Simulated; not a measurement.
Run report: In$_{18}$P$_{17}$ (charge +2), geometry relaxation (part 1 of 3)

- system: In$_{18}$P$_{17}$ (defect cell, 35 atoms in the cell, total charge +2)
- method: DFT PBE, scalar-relativistic, plane waves, PAW, spin-polarised

The structure derives from a Materials Project entry. It belongs to a series of runs on one base structure; here: P vacancy (site b), charge +2, atoms relaxed at the host's cell, started again with a moment of 3 μB. Figures and captions count atoms from 1; the log counts them from 0 in places.

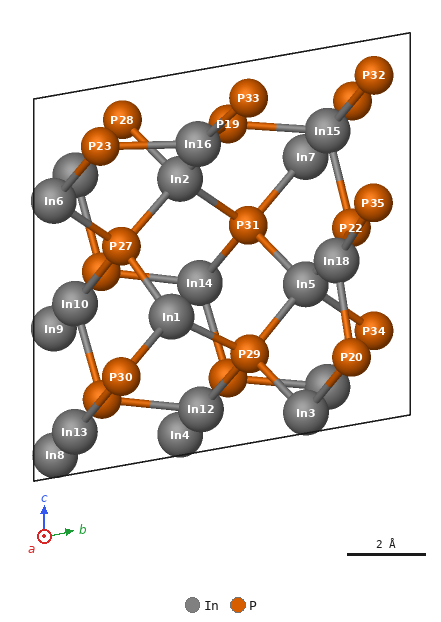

*The structure as given in the input (ball-and-stick view of the cell of the calculation, along the a axis; atoms are numbered from 1 in the order of the input). An atom can appear more than once, as a periodic image.*

**The input**
```yaml
crystal:
  lattice:
    - [0.0, -7.2854831037, 6.905050051]
    - [6.3094134466, 3.6427415518, 6.905050051]
    - [-6.3094134466, 3.6427415518, 6.905050051]
  atoms:
    - { symbol: In, position: [0.7006325768, 0.3660039595, 0.367012039], spin: 0.75 }
    - { symbol: In, position: [0.3863387505, 0.3886695397, 0.7237029965] }
    - { symbol: In, position: [0.7220083648, 0.7231956907, 0.0541567362] }
    - { symbol: In, position: [0.0574925707, 0.3890611499, 0.0543126632] }
    - { symbol: In, position: [0.3862964434, 0.7226684037, 0.3897849734] }
    - { symbol: In, position: [0.7219964278, 0.0531274421, 0.7242089078] }
    - { symbol: In, position: [0.0576846995, 0.7222191264, 0.7231565441] }
    - { symbol: In, position: [0.3902846465, 0.0567904366, 0.0578732118] }
    - { symbol: In, position: [0.057471579, 0.0532434095, 0.3901571951] }
    - { symbol: In, position: [0.4418602354, 0.1097209922, 0.4450738995] }
    - { symbol: In, position: [0.11516023, 0.1103414409, 0.7811504279] }
    - { symbol: In, position: [0.4418101188, 0.4440792472, 0.1108066993] }
    - { symbol: In, position: [0.7777193105, 0.1089680371, 0.1101013768] }
    - { symbol: In, position: [0.1232943205, 0.4410910187, 0.4421492111], spin: 0.75 }
    - { symbol: In, position: [0.4445500612, 0.7806248707, 0.7815727522] }
    - { symbol: In, position: [0.7710855155, 0.4363358381, 0.8065838134], spin: 0.75 }
    - { symbol: In, position: [0.1151084755, 0.7801382474, 0.1113695723] }
    - { symbol: In, position: [0.7713051142, 0.8047214831, 0.4375699013], spin: 0.75 }
    - { symbol: P, position: [0.5113882414, 0.5159336589, 0.8451359769] }
    - { symbol: P, position: [0.8504555682, 0.8442875567, 0.1777695268] }
    - { symbol: P, position: [0.1772586704, 0.5160085875, 0.1804244224] }
    - { symbol: P, position: [0.5114965468, 0.8440801228, 0.5169042487] }
    - { symbol: P, position: [0.8504939601, 0.1766519949, 0.8453730877] }
    - { symbol: P, position: [0.1810068275, 0.8468620872, 0.8478982437] }
    - { symbol: P, position: [0.5150900776, 0.1814379819, 0.1824522814] }
    - { symbol: P, position: [0.177290314, 0.1793974201, 0.5170274917] }
    - { symbol: P, position: [0.566498413, 0.2328306574, 0.5745004007] }
    - { symbol: P, position: [0.2377450504, 0.2355917667, 0.9050515555] }
    - { symbol: P, position: [0.5664794635, 0.5734996815, 0.2338747531] }
    - { symbol: P, position: [0.9078352195, 0.232455435, 0.233515759] }
    - { symbol: P, position: [0.235572018, 0.5697509011, 0.5708395234] }
    - { symbol: P, position: [0.5690983915, 0.9040957733, 0.9051184212] }
    - { symbol: P, position: [0.904507897, 0.5708005642, 0.903583358] }
    - { symbol: P, position: [0.237711079, 0.9039917867, 0.2366597381] }
    - { symbol: P, position: [0.9044325614, 0.9025328044, 0.5718106531] }
  host:
    lattice:
      - [4.2062756311, 0.0, 0.0]
      - [-2.1031378155, 3.6427415518, 0.0]
      - [0.0, 0.0, 6.905050051]
    atoms:
      - { symbol: In, position: [0.6666666667, 0.3333333333, 0.5001684391] }
      - { symbol: In, position: [0.3333333333, 0.6666666667, 0.0001684391] }
      - { symbol: P, position: [0.6666666667, 0.3333333333, 0.8748325609] }
      - { symbol: P, position: [0.3333333333, 0.6666666667, 0.3748325609] }
total_charge: 2
basis:
  ecutwfc: 420
  xc_grid: 2
kpoints:
  mp_grid: { grid: [2, 2, 2], shift: [0.5, 0.5, 0.5] }
hamiltonian:
  xc: pbe
scf:
  occupations: { method: gaussian, width: 0.01 }
output:
  forces: true
  stress: false
  eigenvalues: true
  populations: true
  charged_corrections:
    defect_position: [0.84716641, 0.51383308, 0.51383308]
    epsilon: [[13.8954, 0.0, 0.0], [0.0, 13.8954, 0.0], [0.0, 0.0, 14.9064]]
  write_density: true
  write_potential: true
  elf: true
  volumetric_format: npy
magnetization:
  spin_polarized: true
relax:
  adjacent_minimum: "off"
  f_tol: 0.025
  max_steps: 45
```

Machine: 4 threads of AMD EPYC (Zen 5), 32 GiB of memory available, shared host.

Launch command:
```bash
dft run input.yaml --threads 4 --pin off --max-ram 10240MiB --backend cpu --events-out ev --progress --plain --runs-dir out
```

**Output**
```
Engine: dft, x86_64-unknown-linux-gnu
Pseudopotentials: kind: paw
Pseudopotential: In, paw, valence charge 13, recommended cutoff 420 eV (normal), In.paw
Pseudopotential: P, paw, valence charge 5, recommended cutoff 420 eV (normal), P.paw
Functional definition: PBE
  parameter kappa = 0.804
  parameter beta = 0.06672455060314922
  exchange = pbe_x(kappa = kappa, mu = beta*pi^2/3)
  correlation = pbe_c(beta = beta)
Crystal: 35 atoms, lattice volume = 952.216 Å³
Basis set: ecut = 420 eV, 18581 PW (Γ), exchange–correlation on 144×144×144 points (8 copies of the dense FFT grid, shifted against one another)
Bands: 195, of which v1, the nominal top of the filled ones, is band 159 counted from 1 (158 counted from 0)
Symmetry: 1 space group operations
Space group: P1 (ITA 1), of the structure as read, at distance tolerance 9.8e-5 Å
Magnetic group: BNS 1.1 (UNI 1), of the structure as read, at distance tolerance 9.8e-5 Å
k-points: 4 of 8 (time reversal used)
Non-local potential: In, projectors of the file, l = 0: 2, l = 1: 2, l = 2: 2, l = 3: 2
Non-local potential: P, projectors of the file, l = 0: 2, l = 1: 2, l = 2: 2
PAW form: soft (Blöchl's): semilocal exchange-correlation on the pseudo side does not see the compensation charge
PAW one-centre angular grid: In, 590 points (default); XC on 64 Gauss nodes
PAW one-centre angular grid: P, 110 points (default); XC on 64 Gauss nodes
Initial density: superposition of atomic densities (chi_scale 0.1, normalization cell)
Starting moments: Σ|m| = 3 μB on 4 of 35 sites
Initial wavefunctions: pseudopotential atomic-orbital guess
Functional: x = pbe(κ = 0.804, μ = 0.2195149727645171), c = pbe(β = 0.06672455060314922)
SCF iter   1: F=—  HF=-113633.423410 eV  |F-HF|=—  |Δ(HF+E_count)|=         —  Δρ=2.37e-2 (↑2.25e-2 ↓2.37e-2)  dr2=2.51e1  dr2_m=1.27e0  M=0.500 μB ∫|m|=0.550 μB  β_m=0.30  ethr=3.10e-3  ⟨swp⟩=7.2  Hψ=5941  notcnv=0  defer=113
preconditioner: auto → Resta (q_TF=auto, 2.271 Å⁻¹)  ε∞=3.7  [insulator: Δε(μ)=0.051 eV  Ē_g=13.035 eV  σ=0.010 eV  W_gap=1.00  n_scr=196 (ndim 8)  ℏωp=21.4 eV  f_vac=0.009  D(μ)=0.04/eV (n_scr^D=0)  ε∞_Penn≈3.7]
spin=Collinear: Resta preconditioning applied to the charge; magnetization (m = ρ↑ − ρ↓) channel mixes plain (no charge-response kernel on spin).
SCF iter   2: F=—  HF=-113629.149730 eV  |F-HF|=—  |Δ(HF+E_count)|=    4.27e0  Δρ=1.65e-2 (↑1.52e-2 ↓1.65e-2)  dr2=1.01e1  dr2_m=6.36e-1  M=0.500 μB ∫|m|=0.543 μB  β_m=0.30  ethr=3.10e-3  ⟨swp⟩=2.4  Hψ=2077  notcnv=0  defer=242
SCF iter   3: F=—  HF=-113626.785695 eV  |F-HF|=—  |Δ(HF+E_count)|=    2.36e0  Δρ=8.03e-3 (↑6.90e-3 ↓8.03e-3)  dr2=7.53e-1  dr2_m=3.17e-1  M=0.500 μB ∫|m|=0.551 μB  β_m=0.30  ethr=3.10e-3  ⟨swp⟩=4.2  Hψ=1979  notcnv=0  defer=242
SCF iter   4: F=—  HF=-113626.782603 eV  |F-HF|=—  |Δ(HF+E_count)|=   3.09e-3  Δρ=4.74e-3 (↑4.74e-3 ↓4.16e-3)  dr2=6.69e-2  dr2_m=1.59e-1  M=0.500 μB ∫|m|=0.530 μB  β_m=0.30  ethr=2.38e-4  ⟨swp⟩=2.9  Hψ=3160  notcnv=0  defer=242
SCF iter   5: F=—  HF=-113626.815628 eV  |F-HF|=—  |Δ(HF+E_count)|=   3.30e-2  Δρ=3.34e-3 (↑3.34e-3 ↓2.93e-3)  dr2=2.90e-2  dr2_m=7.98e-2  M=0.500 μB ∫|m|=0.525 μB  β_m=0.30  ethr=2.11e-5  ⟨swp⟩=2.2  Hψ=1628  notcnv=0  defer=242
SCF iter   6: F=—  HF=-113626.845798 eV  |F-HF|=—  |Δ(HF+E_count)|=   3.02e-2  Δρ=2.18e-3 (↑2.18e-3 ↓2.16e-3)  dr2=4.46e-3  dr2_m=4.00e-2  M=0.500 μB ∫|m|=0.522 μB  β_m=0.30  ethr=9.13e-6  ⟨swp⟩=3.4  Hψ=2470  notcnv=0  defer=242
SCF iter   7: F=—  HF=-113626.856694 eV  |F-HF|=—  |Δ(HF+E_count)|=   1.09e-2  Δρ=1.57e-3 (↑1.47e-3 ↓1.57e-3)  dr2=8.39e-4  dr2_m=2.01e-2  M=0.500 μB ∫|m|=0.521 μB  β_m=0.30  ethr=1.41e-6  ⟨swp⟩=3.1  Hψ=2440  notcnv=0  defer=242
Mixer restart at iter 7: flushing history
spin-set hold released at iteration 7 (site moments contracting): the magnetisation degrees of freedom join the quasi-Newton model from the next iteration; the mixer history was flushed
SCF iter   8: F=—  HF=-113626.859649 eV  |F-HF|=—  |Δ(HF+E_count)|=   2.95e-3  Δρ=1.10e-3 (↑1.05e-3 ↓1.10e-3)  dr2=4.16e-4  dr2_m=1.01e-2  M=0.500 μB ∫|m|=0.520 μB  β_m=0.65  ethr=2.65e-7  ⟨swp⟩=2.5  Hψ=2196  notcnv=0  defer=242
SCF iter   9: F=—  HF=-113626.863395 eV  |F-HF|=—  |Δ(HF+E_count)|=   3.75e-3  Δρ=3.20e-5 (↑3.02e-5 ↓3.20e-5)  dr2=4.30e-5  dr2_m=3.85e-6  M=0.500 μB ∫|m|=0.522 μB  β_m=0.70  ethr=1.31e-7  ⟨swp⟩=3.5  Hψ=2807  notcnv=0  defer=242
SCF iter  10: F=—  HF=-113626.863482 eV  |F-HF|=—  |Δ(HF+E_count)|=   8.68e-5  Δρ=1.77e-5 (↑1.77e-5 ↓1.63e-5)  dr2=1.52e-5  dr2_m=9.27e-7  M=0.500 μB ∫|m|=0.523 μB  β_m=0.85  ethr=4.93e-9  ⟨swp⟩=22.6  Hψ=18079  notcnv=0
SCF iter  11: F=-113626.863530 eV  HF=-113626.863528 eV  |F-HF|=1.39e-6  |Δ(HF+E_count)|=   4.62e-5  Δρ=4.13e-6 (↑4.11e-6 ↓4.13e-6)  dr2=1.82e-6  dr2_m=3.17e-9  M=0.500 μB ∫|m|=0.523 μB  ethr=4.79e-9  ⟨swp⟩=15.0  Hψ=14604  notcnv=0
SCF 1 converged in 11 iterations: F = -113626.863530 eV  dr2 = 1.82e-6
  greatest PAW one-centre occupation: 0.982 electrons in one spin orbital (limit 2), on the In atom at site 0 (counted from 0), in its partial waves of l = 2
relax step   1: F+E_penalty+E_count = -113626.86352962 eV  Δ(F+E_penalty+E_count) = +0.000e0 eV  max|allowed force component| = 5.538e-3 eV/Å  Δτ_max = 0.0000 Å  (11 SCF iters, dr2 threshold 1.56e-5 eV, accepted)
Initial density: handed on by an earlier stage of this run
Starting moments: Σ|m| = 3 μB on 4 of 35 sites; this step starts from the density that it was given
Initial wavefunctions: those handed on with the density
iter 1 solved again at ethr=5.75e-10 eV; its pass at ethr=3.10e-3 eV (dr2=1.82e-6 eV) is discarded
SCF iter   1: F=—  HF=-113626.863528 eV  |F-HF|=—  |Δ(HF+E_count)|=         —  Δρ=4.13e-6 (↑4.11e-6 ↓4.13e-6)  dr2=1.82e-6  dr2_m=3.17e-9  M=0.500 μB ∫|m|=0.523 μB  β_m=0.30  ethr=5.75e-10  ⟨swp⟩=1.0  Hψ=3664  notcnv=0
preconditioner: auto → Resta (q_TF=auto, 2.271 Å⁻¹)  ε∞=3.7  [insulator: Δε(μ)=0.047 eV  Ē_g=13.137 eV  σ=0.010 eV  W_gap=1.00  n_scr=196 (ndim 8)  ℏωp=21.4 eV  f_vac=0.049  D(μ)=0.14/eV (n_scr^D=0)  ε∞_Penn≈3.7]
spin=Collinear: Resta preconditioning applied to the charge; magnetization (m = ρ↑ − ρ↓) channel mixes plain (no charge-response kernel on spin).
SCF iter   2: F=—  HF=-113626.863529 eV  |F-HF|=—  |Δ(HF+E_count)|=   6.20e-7  Δρ=3.10e-6 (↑3.05e-6 ↓3.10e-6)  dr2=8.75e-7  dr2_m=1.91e-9  M=0.500 μB ∫|m|=0.523 μB  β_m=0.63  ethr=5.75e-10  ⟨swp⟩=2.0  Hψ=1490  notcnv=0
SCF iter   3: F=—  HF=-113626.863530 eV  |F-HF|=—  |Δ(HF+E_count)|=   1.45e-6  Δρ=1.34e-6 (↑1.34e-6 ↓1.34e-6)  dr2=1.64e-7  dr2_m=1.61e-10  M=0.500 μB ∫|m|=0.523 μB  β_m=0.81  ethr=2.76e-10  ⟨swp⟩=2.0  Hψ=1867  notcnv=0
SCF iter   4: F=-113626.863531 eV  HF=-113626.863531 eV  |F-HF|=3.06e-10  |Δ(HF+E_count)|=   4.12e-7  Δρ=1.45e-7 (↑1.45e-7 ↓1.36e-7)  dr2=1.45e-9  dr2_m=2.41e-11  M=0.500 μB ∫|m|=0.523 μB  ethr=3.15e-11  ⟨swp⟩=11.6  Hψ=9977  notcnv=0
SCF 2 converged in 4 iterations: F = -113626.863531 eV  dr2 = 1.45e-9
relax step   2: F+E_penalty+E_count = -113626.86353071 eV  Δ(F+E_penalty+E_count) = -1.090e-6 eV  max|allowed force component| = 5.507e-3 eV/Å  Δτ_max = 0.0000 Å  (4 SCF iters, accepted)
```

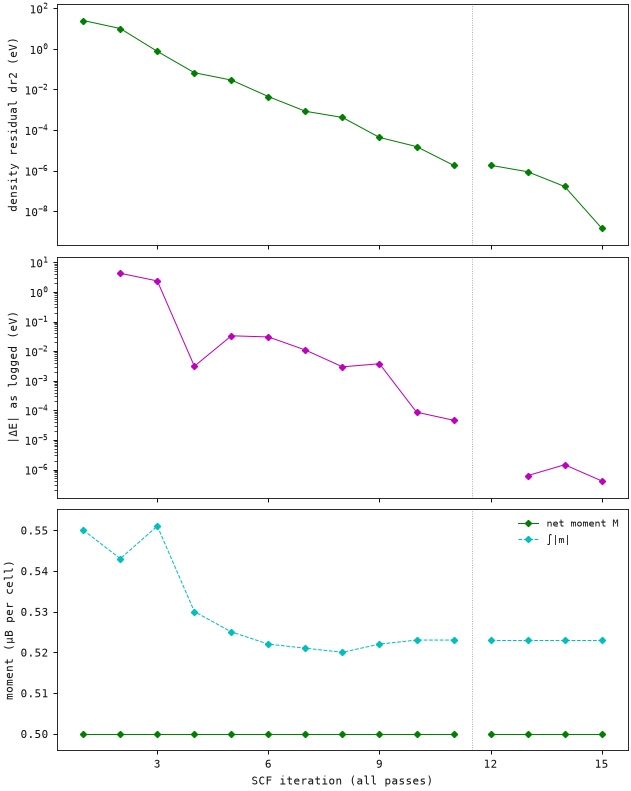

*Convergence of the self-consistent field: density residual dr2, size of the energy change and magnetic moment against the SCF iteration. The dotted lines part the SCF passes of the relaxation: geometry steps, rejected trials and re-solves on a re-selected basis.*

The passes take 11 and 4 iterations. The net moment stays at 0.5 μB per cell.

```
SCF converged after 4 iterations
Magnetization: 0.5000 μB (158.7500 up, 158.2500 down)
Absolute magnetization: 0.5276 μB (∫|ρ↑−ρ↓|, with the PAW one-centre terms)
Spin contamination: 0.0018 ħ² per cell (⟨S²⟩ above its minimum at these occupations)
Per-site moments (μB) at R_I (Å): [(0.005259656801606566, 1.038057674207816), (0.000848087834393701, 1.0555555142295816), (0.0004535055226217421, 1.0553309617842574), (0.00020307811753470984, 1.0559496728532145), (0.0008447117128020514, 1.0556006593470044), (0.0004676260326192816, 1.0553051593330698), (0.001150301726130184, 1.0563403635427044), (0.00010873066036590013, 1.059406147461312), (0.0002111343943134948, 1.0559699488537087), (0.003242957961390011, 1.0613695850623), (0.00027782258486543576, 1.058851477487682), (0.0032355625226899135, 1.0614333019325723), (0.002339368481523234, 1.0613246739785387), (0.024715803760284732, 1.051992016505956), (0.0005056631946519936, 1.0583452593035025), (0.008361068125193738, 1.0446997360004917), (0.000272217102679388, 1.058846495407614), (0.00869532763912231, 1.045025907889914), (0.006117159034903475, 1.0448510977815706), (0.010941394498554595, 1.045025907889914), (0.010978666671684607, 1.0521237186794838), (0.006214510127361465, 1.0451516973479733), (0.010815001342794681, 1.0446997360004917), (0.0003638972866442442, 1.058846495407614), (0.00035411699868560407, 1.0613246739785387), (0.010967398334940592, 1.051992016505956), (0.0020677720775785537, 1.0392862569226438), (0.00010052178866814125, 1.0555555142295816), (0.0020980570833587825, 1.0392717290087887), (0.0010954419799663073, 1.038057674207816), (0.010887681681803403, 1.0539760139777985), (0.00018871661105699896, 1.0553051593330698), (0.003569874807977832, 1.0452357059496507), (9.443841873292223e-5, 1.0556006593470044), (0.0037192194827265893, 1.0457288778318605)]
Free energy (F): -113626.863531 eV
Harris-Foulkes:  -113626.863531 eV  (|F-HF|=3.06e-10)
Internal energy: -113626.863524 eV  (E = F + TS)
E sigma→0 (E₀):  -113626.863527 eV
Entropy (-TS):   -0.000007 eV (-0.000 meV/atom)
Fermi energy:    6.612208 eV
--- Per-component energies (eV) ---
  E_band       = -1185.260418
  E_kinetic    = 5528.958287
  E_local      = -26349.560795  (includes V_loc(G=0)·N_el)
  E_nonlocal   = 7183.840827
  E_hartree    = 10419.439761
  E_xc         = -4889.470537
  E_vxc        = -2779.862278  (∫ρ·V_xc dr)
  E_paw        = -84478.882429  (= ΣΔE_a)
  E_vpaw       = -5607.518169  (= ΣTr[D̂ρ^β])
  E_aug_tail   = 0.000514  (compensation charges beyond the density's cutoff)
  E_ewald      = -21041.189152
  E_smearing   = -0.000007  (= −TS)
  E_closure    = -0.000000  (closes the sum)
  E_deformation_potential = 24.346350  (in the stress; not in F)
  Σ components = -113626.863531   (vs F -113626.863531, Δ=0.00e0)
```

Cost: the PBE relaxation behind this (35 atoms in its input) took 54 s of wall time on 4 threads of AMD EPYC 9R45 (Zen 5). The machine was shared with other jobs. The program was a development build.
